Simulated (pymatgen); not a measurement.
# CrBiO₃ seen with X-rays and with neutrons

CrBiO₃ (space group C2/c, No. 15), with a = 9.462 Å, b = 5.478 Å, c = 9.584 Å and β = 108.6°. Both patterns were computed from this one structure by kinematic theory, for X-rays of 0.4138 Å and neutrons of 2.52 Å (nuclear scattering alone). The axis d doesn’t depend on the wavelength, so lines of the same planes stand at the same place.

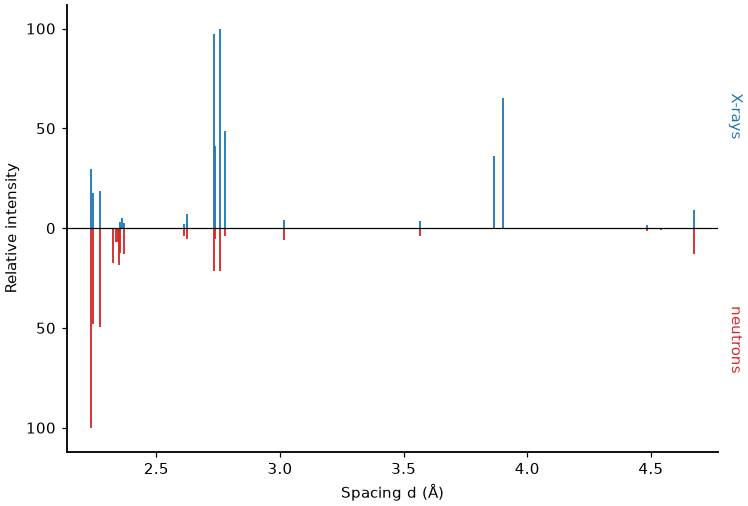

In the range that both cover, (113̄) (d = 2.759 Å) is the strongest line with X-rays and (222̄) (d = 2.235 Å) with neutrons. (222̄) goes from 30 % with X-rays to 100 % with neutrons. (113̄) goes from 100 % with X-rays to 22 % with neutrons. X-rays scatter from electrons, so Bi with 83 of them outweighs O with 8, and the atoms' scattering falls off towards small d. Neutrons scatter from nuclei, without such a fall-off, and with scattering lengths that have nothing to do with the number of electrons: 8.5 fm for Bi, 3.6 fm for Cr and 5.8 fm for O. The X-ray pattern was computed with the atoms at rest, the neutron pattern with B factors of 0.5 to 1.0 Å². Both patterns are scaled to their strongest line in the range shown; lines under about 1 % are missing.

Run times and hardware (pymatgen, CrBiO3), all on 1 thread of Arm Neoverse V2, shared host:

| run | wall time |
| --- | --- |
| X-ray powder pattern | 1.3 s |
| neutron powder pattern | 1.4 s |
